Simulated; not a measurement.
# Electron–phonon coupling in MoSi₂

MoSi₂, tetragonal, space group I4/mmm (No. 139), with a = 3.217 Å and c = 7.873 Å. Computed with PBE: phonons by linear response on 6 × 6 × 6 wavevectors and couplings interpolated to a 24 × 24 × 24 mesh, at the computed lattice constants.

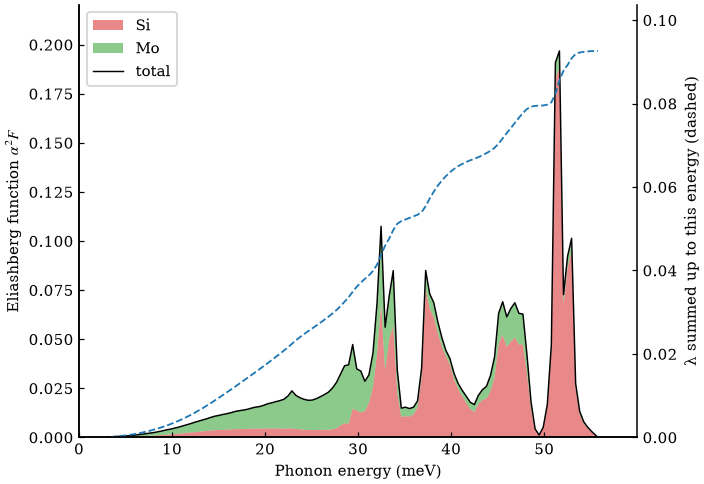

α²F counts the phonons at each energy, weighted by how strongly they scatter electrons at the Fermi level; λ is twice the integral of α²F(ω)/ω. The dashed line ends at λ = 0.09. Half of it comes from phonons under 33.0 meV, although α²F peaks at 51.6 meV: each phonon counts with one over its energy. Si accounts for 59 % of λ. The logarithmic mean of the phonon energies, weighted by the coupling, is 29.8 meV. The density of states at the Fermi level is 0.12 per eV, spin and cell.

Cost of the run (DFPT phonons and electron-phonon coupling, PBE, Si2Mo, 3 atoms, k-mesh 18×18×18, cutoff 420 eV, q-mesh 6×6×6, dense mesh 24×24×24): 8.1 min of wall time on 1 × NVIDIA GB200 (shared by up to 2 runs) with 16 threads of Arm Neoverse V2, shared host.
